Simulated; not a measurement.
# How the lattice of MgS takes up heat

MgS in the cubic space group F4̄3m; a = 5.592 Å. The phonons behind the curve were computed with LDA from force constants that density-functional perturbation theory gave on 4 × 4 × 4 wavevectors (a plane-wave cutoff of 420 eV and 8 × 8 × 8 k-points).

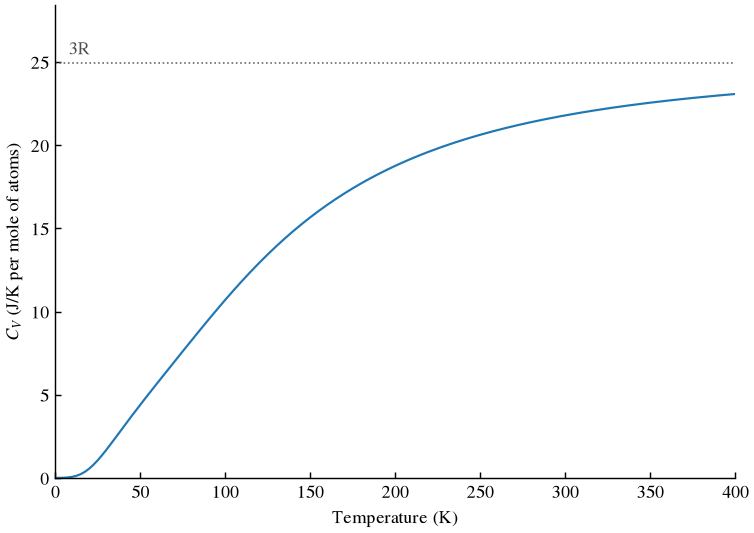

At 300 K the heat capacity is 21.8 J/K per mole of atoms, 87 % of the classical 3R = 24.9. It passes half of the classical value at 116 K. The highest phonon frequency is 431 cm⁻¹, which corresponds to 621 K: far below that temperature the stiffest modes are hardly excited. All of this is harmonic, at constant volume.

MgS normally takes another structure (Fm3̄m).

The run (DFPT phonons, LDA, MgS, 2 atoms, k-mesh 8×8×8, cutoff 420 eV, q-mesh 4×4×4) took 61 s on 4 threads of Arm Neoverse V2, shared host.
